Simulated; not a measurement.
CaGaSi: single-point calculation

The run: single-point calculation of CaGaSi (slab, 12 atoms in the cell). Method and program: DFT PBE, scalar-relativistic, plane waves, PAW, no spin polarisation.

The structure derives from a Materials Project entry. It belongs to a series of runs on one base structure; here: clean surface. Figures and captions count atoms from 1; the log counts them from 0 in places.

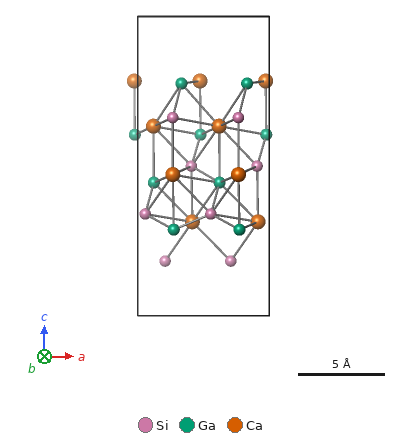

Figure 1. The structure as given in the input (ball-and-stick view of the 2 × 1 repeat of the cell, with the vacuum cut short, along the b axis). An atom can appear more than once, as a periodic image.

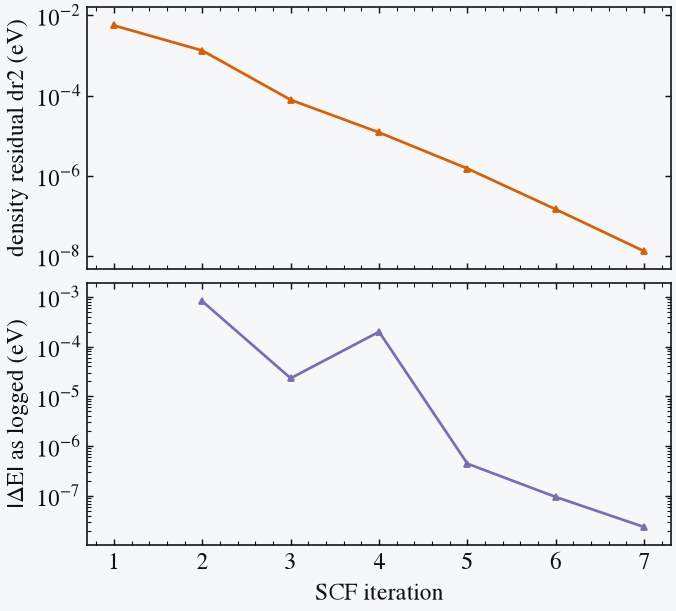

Figure 2. Convergence of the self-consistent field: density residual dr2 and size of the energy change against the SCF iteration. The residual falls at every step.

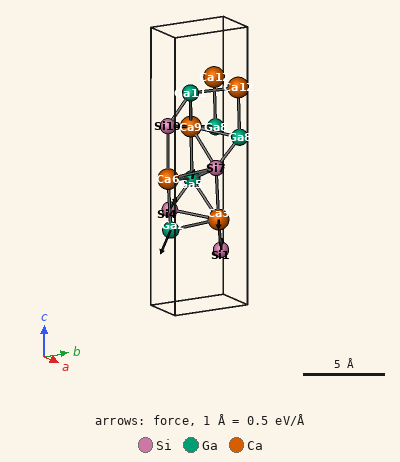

Figure 3. Forces on the atoms as black arrows (ball-and-stick view of the cell of the calculation, with the vacuum cut short, seen slightly off an axis; atoms are numbered from 1 in the order of the input); the smallest are left out. The largest act on Ga2 (0.83 eV/Å); Si4 (0.46 eV/Å); Si1 (0.38 eV/Å); Ga5 (0.33 eV/Å), among others. The geometry is not a stationary point of this energy.

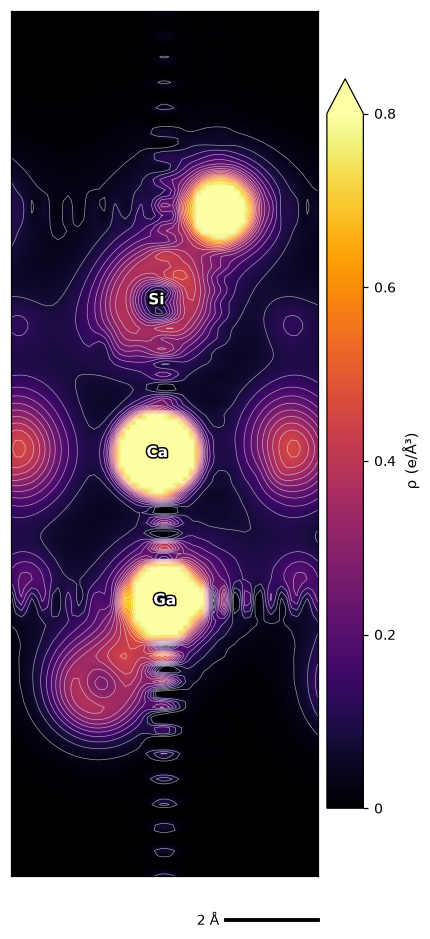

Figure 4. Valence electron density on the (100) plane of the calculation cell, a cut from vacuum to vacuum. Atoms in the plane: Ga, Ca and Si. The density dies away to nearly zero in the vacuum. The fields are those of the smooth PAW valence density.

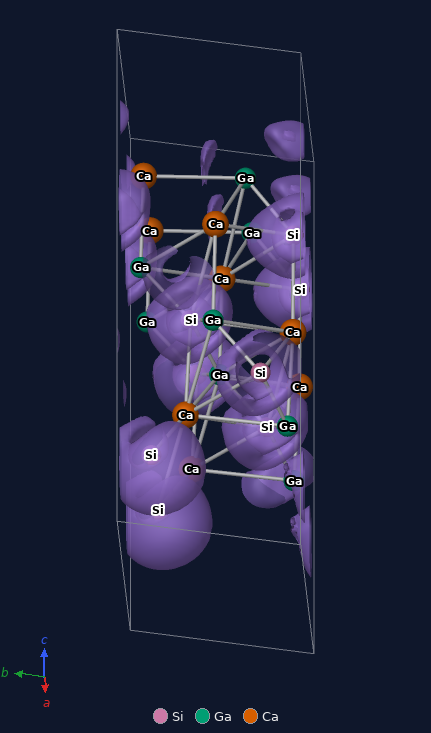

Figure 5. Isosurface of the electron localisation function at 0.7 (purple), seen at an oblique angle. Only the valence region is drawn (cores and ρ < 0.01 e/Å³ removed). Sticks mark near contacts. Along the contacts the grid gives the following. Ga–Si (2.37 Å): the ELF is about 0.75 at the midpoint. Ca–Si (3.13 Å): the ELF is about 0.35 at the midpoint; a polar contact without a shared pair, in a metal.

The input that produced these results follows, with the program's output.

The input
```yaml
crystal:
  lattice:
    - [4.10791825, 0.0, 0.0]
    - [-2.05395912, 5.66488958, 0.0]
    - [0.0, 0.0, 27.6127226291]
  atoms:
    - { symbol: Si, position: [0.4143276745, 0.82865535, 0.3078291161] }
    - { symbol: Ga, position: [0.5457898149, 0.0915796298, 0.3746711613] }
    - { symbol: Ca, position: [0.8286553495, 0.6573106998, 0.3913816752] }
    - { symbol: Si, position: [0.1115208799, 0.22304176, 0.4080921891] }
    - { symbol: Ga, position: [0.2429830197, 0.48596604, 0.4749342343] }
    - { symbol: Ca, position: [0.5307406733, 0.0611082247, 0.4919248901] }
    - { symbol: Si, position: [0.8145656911, 0.6285516411, 0.5099940348] }
    - { symbol: Ga, position: [0.9534256985, 0.906126396, 0.5768954761] }
    - { symbol: Ca, position: [0.2369609246, 0.4727496748, 0.594998023] }
    - { symbol: Si, position: [0.5299913862, 0.0585944508, 0.6131846388] }
    - { symbol: Ga, position: [0.6626196838, 0.3245560711, 0.6858186091] }
    - { symbol: Ca, position: [0.9452948001, 0.8894266938, 0.6911203906] }
basis:
  ecutwfc: 420.0
  fft_grid_basis: typed
kpoints:
  mp_grid: { grid: [15, 11, 1] }
hamiltonian:
  xc: pbe
  pseudopotentials: { kind: paw }
scf:
  occupations: { method: gaussian, width: 0.1 }
output:
  forces: true
  eigenvalues: true
  band_densities:
    - { e_range: [-2.0, -1.0] }
    - { e_range: [-1.0, -0.5] }
    - { e_range: [-0.5, -0.25] }
    - { e_range: [-0.25, 0.0] }
    - { e_range: [0.0, 0.25] }
    - { e_range: [0.25, 0.5] }
    - { e_range: [0.5, 1.0] }
    - { e_range: [1.0, 1.5] }
  band_residual_tolerance: 1.0e-05
  write_potential: true
  elf: true
  write_density: true
  volumetric_format: npy
efield:
  axis: 3
  dipole_correction: true
  ramp_width: 0.04
checkpoint:
  read: start.run
  write: ck
  compress: false
  write_wavefunctions: false
  write_every: 100000
```

Run as:
```bash
dft run input.yaml --threads 1 --pin off --max-ram 2211MiB --backend cpu --events-out ev --progress --plain --runs-dir out
```

Log
```
Engine: dft, aarch64-unknown-linux-gnu
Pseudopotentials: kind: paw
Pseudopotential: Si, paw, valence charge 4, recommended cutoff 420 eV (normal), Si.paw
Pseudopotential: Ga, paw, valence charge 13, recommended cutoff 420 eV (normal), Ga.paw
Pseudopotential: Ca, paw, valence charge 10, recommended cutoff 420 eV (normal), Ca.paw
Functional definition: PBE
  parameter kappa = 0.804
  parameter beta = 0.06672455060314922
  exchange = pbe_x(kappa = kappa, mu = beta*pi^2/3)
  correlation = pbe_c(beta = beta)
Crystal: 12 atoms, lattice volume = 642.573 Å³
Basis set: ecut = 420 eV, 12477 PW (Γ), exchange–correlation on 60×90×384 points (8 copies of the dense FFT grid, shifted against one another)
Bands: 66, of which v1, the nominal top of the filled ones, is band 54 counted from 1 (53 counted from 0)
Symmetry: 1 space group operations
Space group: P1 (ITA 1), of the structure as read, at distance tolerance 8.6e-5 Å
k-points: 83 of 165 (time reversal used)
Non-local potential: Si, projectors of the file, l = 0: 2, l = 1: 2, l = 2: 2
Non-local potential: Ga, projectors of the file, l = 0: 2, l = 1: 2, l = 2: 3, l = 3: 1
Non-local potential: Ca, projectors of the file, l = 0: 3, l = 1: 2, l = 2: 2
PAW form: soft (Blöchl's): semilocal exchange-correlation on the pseudo side does not see the compensation charge
PAW one-centre angular grid: Si, 110 points (default); XC on 64 Gauss nodes
PAW one-centre angular grid: Ga, 590 points (default); XC on 64 Gauss nodes
PAW one-centre angular grid: Ca, 110 points (default); XC on 64 Gauss nodes
Initial density: read from a saved state, or passed on in memory by an earlier SCF of this step, an earlier step, the calling program or the single point that the run made first
Stability of the state it starts from, as read at its close in the unpolarized treatment: not read negative (Ritz values of 1 − χ₀K, real part plus size of imaginary part, from 1.0 to 1.1, by its mixing steps under no symmetry)
Initial wavefunctions: pseudopotential atomic-orbital guess
Functional: x = pbe(κ = 0.804, μ = 0.2195149727645171), c = pbe(β = 0.06672455060314922)
iter 1 solved again at ethr=1.51e-5 eV; its pass at ethr=3.10e-3 eV (dr2=1.63e-2 eV) is discarded
SCF iter   1: F=—  HF=-24944.189753 eV  |F-HF|=—  |Δ(HF+E_count)|=         —  Δρ=3.79e-4  dr2=5.58e-3  ethr=1.51e-5  p=0.258 e·Å  D=7.25e-2 V/Å  ΔV_dip=-2.00 eV  dr2_dipole=1.07e-3  V_vac-E_F(+/−)=3.02/5.03 eV  ⟨swp⟩=2.9  Hψ=39884  notcnv=0
efield: sawtooth ramp at fractional position 0.9800 (handed on by an earlier solve), width 0.0400; the density the first Hamiltonian is built on has a dipole p = 0.258 e·Å; the dipole correction subtracts the counter field D = 7.25e-2 V/Å, which shifts the + side's vacuum level by -2.00 eV against the − side's; the planar-averaged density in the ramp window peaks in size at 2.9e-6 e/Å³
preconditioner: auto → LDOS  [metal: Δε(μ)=0.011 eV  Ē_g=11.322 eV  σ=0.100 eV  W_gap=0.06  n_scr=90 (ndim 8)  ℏωp=12.8 eV  f_vac=0.510  D(μ)=4.90/eV (n_scr^D=16)  β→1.0]
SCF iter   2: F=—  HF=-24944.188936 eV  |F-HF|=—  |Δ(HF+E_count)|=   8.17e-4  Δρ=1.64e-4  dr2=1.32e-3  ethr=5.17e-6  p=0.259 e·Å  D=7.29e-2 V/Å  ΔV_dip=-2.01 eV  dr2_dipole=4.04e-4  V_vac-E_F(+/−)=3.03/5.04 eV  ⟨swp⟩=2.0  Hψ=6731  notcnv=0
SCF iter   3: F=—  HF=-24944.188913 eV  |F-HF|=—  |Δ(HF+E_count)|=   2.32e-5  Δρ=5.04e-5  dr2=7.78e-5  ethr=1.22e-6  p=0.258 e·Å  D=7.27e-2 V/Å  ΔV_dip=-2.01 eV  dr2_dipole=4.56e-6  V_vac-E_F(+/−)=3.03/5.04 eV  ⟨swp⟩=2.0  Hψ=6596  notcnv=0
SCF iter   4: F=—  HF=-24944.189111 eV  |F-HF|=—  |Δ(HF+E_count)|=   1.99e-4  Δρ=2.02e-5  dr2=1.20e-5  ethr=7.20e-8  p=0.258 e·Å  D=7.27e-2 V/Å  ΔV_dip=-2.01 eV  dr2_dipole=1.39e-6  V_vac-E_F(+/−)=3.03/5.04 eV  ⟨swp⟩=2.0  Hψ=7525  notcnv=0
SCF iter   5: F=—  HF=-24944.189111 eV  |F-HF|=—  |Δ(HF+E_count)|=   4.45e-7  Δρ=8.57e-6  dr2=1.51e-6  ethr=1.11e-8  p=0.258 e·Å  D=7.27e-2 V/Å  ΔV_dip=-2.01 eV  dr2_dipole=3.30e-7  V_vac-E_F(+/−)=3.03/5.04 eV  ⟨swp⟩=2.0  Hψ=7519  notcnv=0
SCF iter   6: F=—  HF=-24944.189111 eV  |F-HF|=—  |Δ(HF+E_count)|=   9.53e-8  Δρ=2.34e-6  dr2=1.45e-7  ethr=1.40e-9  p=0.258 e·Å  D=7.27e-2 V/Å  ΔV_dip=-2.01 eV  dr2_dipole=4.09e-8  V_vac-E_F(+/−)=3.03/5.04 eV  ⟨swp⟩=2.0  Hψ=7646  notcnv=0
SCF iter   7: F=-24944.189111 eV  HF=-24944.189111 eV  |F-HF|=2.58e-10  |Δ(HF+E_count)|=   2.37e-8  Δρ=1.05e-6  dr2=1.31e-8  ethr=9.26e-11  p=0.258 e·Å  D=7.27e-2 V/Å  ΔV_dip=-2.01 eV  dr2_dipole=1.47e-10  V_vac-E_F(+/−)=3.03/5.04 eV  ⟨swp⟩=28.4  Hψ=50808  notcnv=0
SCF 1 converged in 7 iterations: F = -24944.189111 eV  dr2 = 1.31e-8
  greatest PAW one-centre occupation: 0.995 electrons in one spin orbital (limit 2), on the Ca atom at site 11 (counted from 0), in its partial waves of l = 0
NSCF: frozen V_eff on 3 k-points
efield: sawtooth ramp at fractional position 0.9800 (kept from the solve that this one continues, or follows in the run), width 0.0400; the density the first Hamiltonian is built on has a dipole p = 0.258 e·Å; the dipole correction subtracts the counter field D = 7.27e-2 V/Å, which shifts the + side's vacuum level by -2.01 eV against the − side's; the planar-averaged density in the ramp window peaks in size at 2.9e-6 e/Å³
WARN: The output density's exchange-correlation potential varies sharply where the density is thin. Do not read a vacuum level from v_tot or v_xc, or from such a field of the output density. On a cell that repeats whose density bears no net charge and no dipole along the vacuum's axis use v_es (v_loc + v_h of the components); under efield.dipole_correction with no amplitude use v_es + v_field, which holds any external_charges[].barrier, or the levels of the report's work_function block, which leave it out; under a non-zero efield.amplitude the vacuum is tilted and has no level; on a cell that repeats and bears such a dipole with no correction it is tilted too, and efield.dipole_correction with no amplitude gives each side of its ramp a level where efield: is served; in a cell that repeats whose density bears a net charge (total_charge, or a fill off its count) it is curved and has none; of a slab under crystal.periodic whose density bears no net charge use v_es, which has a level on each side, short of where the two are joined; of another it falls or rises all the way out and has none; of a slab beside external_charges read slab_vacuum_level instead, which it has where they leave it neutral. The grid or the basis barely resolves most such structure, and the values can differ between equally converged runs; as a rule a tighter scf.convergence.dr2_threshold does not remove it. Where the density itself ripples (under the LDA too) a higher basis.ecutwfc lessens it. The files hold the spikes' plane waves up to the density's cutoff. Files: v_tot_of_output_density and the like, and their columns of v_z.tsv (output.write_potential); v_xc_of_output_density and the like, and their columns of v_comp_z.tsv (output.write_potential_components). Measured: with its Gaussian average of σ = 0.25 Å subtracted twice, the exchange-correlation potential is over 0.1 eV at 252 of the grid points where the equally averaged density (valence and model cores) is under 1e-3 e/Å³, and 0.333 eV at the most among them, at an averaged density of 1.0e-3 e/Å³. The input density's (outcome.potential() and, of a run that writes arrays, v_tot and v_xc) is over 0.1 eV, so measured, at 252 points of its own thin density, 0.333 eV at the most. See output.write_potential in the manual, Limitations
SCF converged after 7 iterations
the last check of whether an eigenvalue changes by more than its tolerance under the output density was not made (no_room)
Free energy (F): -24944.189111 eV
Harris-Foulkes:  -24944.189111 eV  (|F-HF|=2.58e-10)
Internal energy: -24944.163885 eV  (E = F + TS)
E sigma→0 (E₀):  -24944.176498 eV
Entropy (-TS):   -0.025226 eV (-2.102 meV/atom)
Fermi energy:    0.982408 eV
Dipole field:    D = 0.072745 V/Å  (p = 0.258323 e·Å, saw-weighted, corrected)
Work function:   Φ+ = 3.0322 eV   Φ− = 5.0409 eV
Levels:          The Fermi level and band energies are counted from a zero that moves with the ramp; work functions are not
--- Per-component energies (eV) ---
  E_band       = -1489.077175
  E_kinetic    = 1727.316239
  E_local      = -84506.256539  (includes V_loc(G=0)·N_el)
  E_nonlocal   = 2045.326607
  E_hartree    = 41120.054758
  E_xc         = -1044.136093
  E_vxc        = -1100.479542  (∫ρ·V_xc dr)
  E_paw        = -13425.783390  (= ΣΔE_a)
  E_vpaw       = -1890.089832  (= ΣTr[D̂ρ^β])
  E_aug_tail   = -0.000477  (compensation charges beyond the density's cutoff)
  E_efield     = 0.009396  (sawtooth field / dipole correction)
  E_vefield    = -5.024612  (∫n·V_field dr)
  E_ewald      = 29139.305615
  E_smearing   = -0.025226  (= −TS)
  E_closure    = 0.000000  (closes the sum)
  Σ components = -24944.189111   (vs F -24944.189111, Δ=0.00e0)
--- Forces (eV/Å), atoms counted from 1 ---
  atom   1  Si     0.00007411     0.03736598     0.38155966
  atom   2  Ga    -0.00021279    -0.35120421    -0.75120691
  atom   3  Ca     0.00017846    -0.00001352    -0.32484081
  atom   4  Si     0.00094277     0.23818649     0.39047564
  atom   5  Ga     0.00880296     0.08506874     0.31570359
  atom   6  Ca    -0.00012947    -0.00164296     0.00543618
  atom   7  Si    -0.00807276     0.00790033    -0.00725511
  atom   8  Ga     0.00756564    -0.00981392     0.01810357
  atom   9  Ca    -0.00153570     0.01384206    -0.01502543
  atom  10  Si    -0.00898513    -0.01302040    -0.05076287
  atom  11  Ga     0.00178963     0.00081090     0.03568307
  atom  12  Ca    -0.00041784    -0.00747983     0.00211883
  max |Σ_I F_I| component: 1.06e-5 eV/Å
--- Band table (eV; the first three rows and the last of 83) ---
  k-point 0: bands = ["-40.9511", "-40.1966", "-40.1138", "-40.1058", "-22.0202", "-21.9232", "-21.9115", "-21.2538", "-21.2283", "-21.1892", "-21.1731", "-21.1673", "-21.1415", "-21.1277", "-21.0997", "-21.0759", "-13.9821", "-13.9651", "-13.9576", "-13.9439", "-13.9425", "-13.9168", "-13.8985", "-13.8979", "-13.8909", "-13.8765", "-13.5418", "-13.4935", "-13.4835", "-13.4604", "-13.4512", "-13.4372", "-13.4248", "-13.4041", "-13.3950", "-13.3925", "-9.2600", "-8.5771", "-7.8149", "-5.9761", "-5.4364", "-4.1317", "-2.6262", "-1.7505", "-1.5385", "-1.2459", "-1.1169", "-0.8759", "-0.7224", "-0.3090", "-0.2604", "0.0725", "0.4534", "1.2790", "1.4816", "1.7663", "1.9727", "2.2529", "2.4179", "2.5199", "2.5325", "2.7175", "3.0437", "3.5314", "3.5740", "3.8985"]
  k-point 1: bands = ["-40.9511", "-40.1966", "-40.1138", "-40.1058", "-22.0202", "-21.9232", "-21.9116", "-21.2541", "-21.2286", "-21.1895", "-21.1731", "-21.1675", "-21.1415", "-21.1277", "-21.0997", "-21.0759", "-13.9821", "-13.9652", "-13.9577", "-13.9439", "-13.9423", "-13.9170", "-13.8985", "-13.8977", "-13.8909", "-13.8766", "-13.5419", "-13.4936", "-13.4835", "-13.4604", "-13.4512", "-13.4371", "-13.4248", "-13.4042", "-13.3949", "-13.3925", "-9.2354", "-8.5629", "-7.8175", "-6.0009", "-5.4401", "-4.1433", "-2.6286", "-2.0925", "-1.3922", "-1.2341", "-1.0123", "-0.9328", "-0.7153", "-0.2422", "-0.1921", "0.0894", "0.4659", "1.3384", "1.4324", "1.7451", "2.0234", "2.2149", "2.4169", "2.5011", "2.5232", "2.7582", "3.0701", "3.5406", "3.5558", "3.8021"]
  k-point 2: bands = ["-40.9511", "-40.1966", "-40.1138", "-40.1059", "-22.0203", "-21.9232", "-21.9120", "-21.2547", "-21.2292", "-21.1902", "-21.1731", "-21.1679", "-21.1414", "-21.1275", "-21.0998", "-21.0758", "-13.9823", "-13.9654", "-13.9579", "-13.9439", "-13.9418", "-13.9175", "-13.8987", "-13.8971", "-13.8910", "-13.8767", "-13.5421", "-13.4937", "-13.4836", "-13.4605", "-13.4513", "-13.4368", "-13.4249", "-13.4044", "-13.3945", "-13.3925", "-9.1650", "-8.5257", "-7.8280", "-6.0664", "-5.4528", "-4.1683", "-2.6453", "-2.4872", "-1.5527", "-1.2017", "-0.9986", "-0.7228", "-0.6959", "-0.1920", "0.0126", "0.1319", "0.5723", "1.2331", "1.5193", "1.7873", "2.0145", "2.2028", "2.3708", "2.5209", "2.5418", "2.8014", "3.2008", "3.4624", "3.5310", "3.7067"]
  k-point 82: bands = ["-40.9487", "-40.1941", "-40.1111", "-40.1036", "-22.0146", "-21.9699", "-21.9073", "-21.2471", "-21.2258", "-21.2226", "-21.1824", "-21.1631", "-21.1439", "-21.1424", "-21.1295", "-21.1198", "-13.9848", "-13.9720", "-13.9537", "-13.9382", "-13.9208", "-13.9070", "-13.8940", "-13.8924", "-13.8916", "-13.8841", "-13.5174", "-13.4943", "-13.4809", "-13.4604", "-13.4519", "-13.4353", "-13.4301", "-13.4090", "-13.3933", "-13.3849", "-7.5820", "-7.2488", "-6.9937", "-6.4577", "-5.5283", "-5.2337", "-4.3456", "-4.1141", "-2.3776", "-2.1245", "-1.1269", "-0.8039", "-0.7431", "-0.4354", "-0.2868", "-0.0093", "0.1393", "0.2126", "0.5936", "0.9224", "1.4488", "1.8501", "2.4293", "2.6883", "2.8328", "3.2335", "3.3693", "3.8371", "4.1626", "4.3128"]
--- Band densities, each state counted as filled ---
  window                                       electrons  max residual (eV)  cut levels
  e_range: [-2, -1]                             6.763636             3.5e-9           0
  e_range: [-1, -0.5]                           3.224242             3.5e-9           0
  e_range: [-0.5, -0.25]                        2.012121             3.4e-9           0
  e_range: [-0.25, 0]                           1.163636             3.8e-9           0
  e_range: [0, 0.25]                            1.357576             4.0e-6           0
  e_range: [0.25, 0.5]                          1.381818             3.5e-6           0
  e_range: [0.5, 1]                             2.884848             3.5e-6           0
  e_range: [1, 1.5]                             3.927273             3.4e-6           0
```

File band_densities.tsv
```
# window	n_electrons	max_residual_ev	n_cut_levels
# fermi_ev = 0.982408
# range_zeros_ev = 0.982408
# range_zeros_ev: from where a range's energies are measured, in spin up and in spin down where the run solves two channels
e_range_-2_-1	6.763636	3.459e-9	0
e_range_-1_-0.5	3.224242	3.463e-9	0
e_range_-0.5_-0.25	2.012121	3.447e-9	0
e_range_-0.25_0	1.163636	3.785e-9	0
e_range_0_0.25	1.357576	3.972e-6	0
e_range_0.25_0.5	1.381818	3.531e-6	0
e_range_0.5_1	2.884848	3.468e-6	0
e_range_1_1.5	3.927273	3.444e-6	0
```

Key numbers

- outcome: converged
- electrons treated: 108
- free energy: −24944.1891 eV
- work function, top face: 3.03 eV
- work function, bottom face: 5.04 eV
- Fermi energy: 0.982 eV
- gap on the k-point mesh: none (metallic)
- work function (upper face): 3.03 eV
- largest force (length of the vector): 0.829 eV/Å
- hardware: 1 thread of Arm Neoverse N1, 98 GiB of memory available, shared host
- wall time: 23 min
- peak memory: 1.9 GiB

Notes

The program warns: the exchange-correlation potential is rough where the density is thin.
